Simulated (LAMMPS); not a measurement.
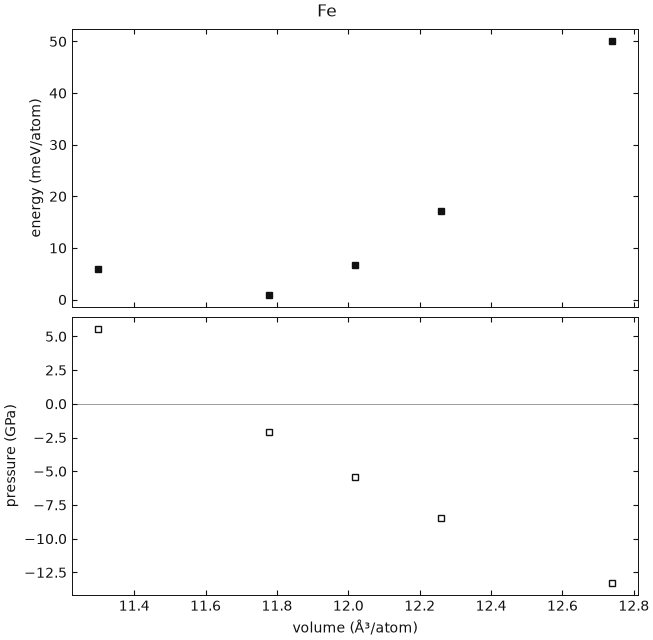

The figure shows the energy and pressure against volume for Fe, space group Im-3m (No. 229).

The given structure:
```
CELL_PARAMETERS angstrom
-1.44300 1.44300 1.44300
1.44300 -1.44300 1.44300
1.44300 1.44300 -1.44300
ATOMIC_POSITIONS crystal
Fe 0.00000 0.00000 0.00000
```

How it was computed, with LAMMPS 22 Jul 2025 update 4: interatomic potential or force field; energies at scaled volumes of the given cell, shape and fractions fixed unless a setting frees them, counted from the fit's minimum, third-order Birch-Murnaghan fit.

- method: Finnis-Sinclair EAM
- potentials: VFe_mm.eam.fs

The points at volume 11.54 Å³/atom and 12.50 Å³/atom are left out of the plot. What values does the calculation give there?

```tsv
volume (Å³/atom)	energy (meV/atom)	pressure (GPa)
11.54	0.53	1.58
12.50	31.74	-11.04
```

Time and hardware: the LAMMPS run behind this took 0.15 s of wall time on one thread of Arm Neoverse V2. Launch command: `lmp -in in.lammps -log none -nocite`. The host was shared, so the time is rough.
